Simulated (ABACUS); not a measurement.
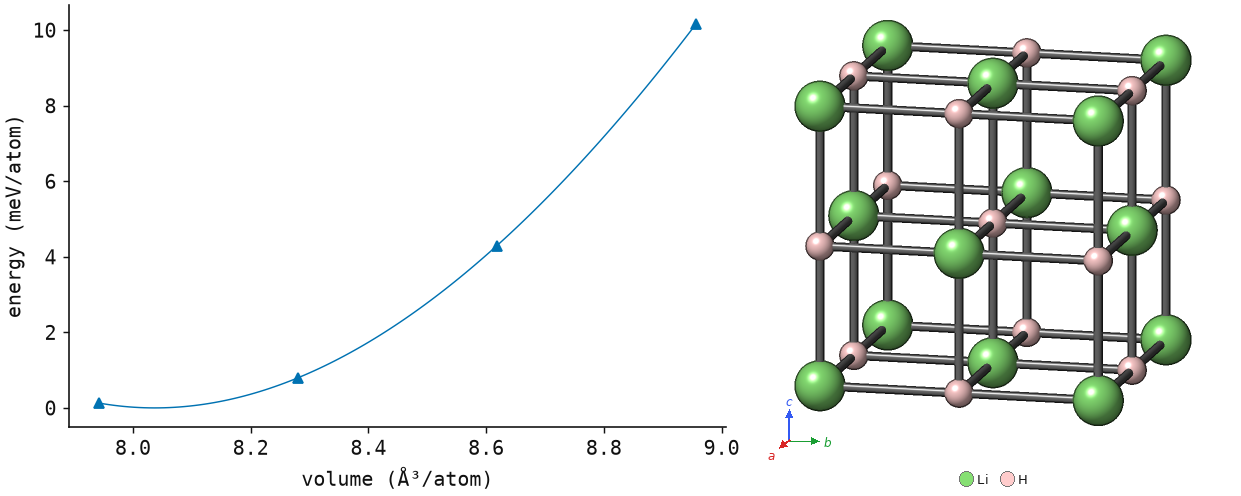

The plot gives the computed energy against volume for LiH, space group Fm-3m (No. 225). The conventional cell is drawn beside the plot.

Cell as given: a = 2.880 Å, b = 2.880 Å, c = 2.880 Å, α = 60.00°, β = 60.00°, γ = 60.00°; 2 atoms.

Calculation (ABACUS 3.10.1): DFT in plane waves or numerical atomic orbitals with pseudopotentials, no spin polarisation; energies at scaled volumes of the given cell, shape and fractions fixed, counted from the fit's minimum, third-order Birch-Murnaghan fit. Level: PBE.

k mesh 9×9×9; occupations Fermi–Dirac; smearing width 0.05 eV; potentials PseudoDojo NC SR 0.5 PBE stringent; wave cutoff 1320 eV; density cutoff 5279 eV; program settings basis pw.

Question: How stiff is the solid, and where is its volume at rest?

Answer: A third-order Birch–Murnaghan fit gives V0 = 8.04 Å³/atom, B0 = 36.2 GPa and B′ = 3.3.

Run times: 4 of the runs behind this (PBE equation of state; inputs of 2 atoms) needed 1.9 to 2.1 s of wall time each, on 4 MPI ranks of Intel Xeon Platinum 8488C (Sapphire Rapids). The hosts were shared with other jobs, which can slow a run.
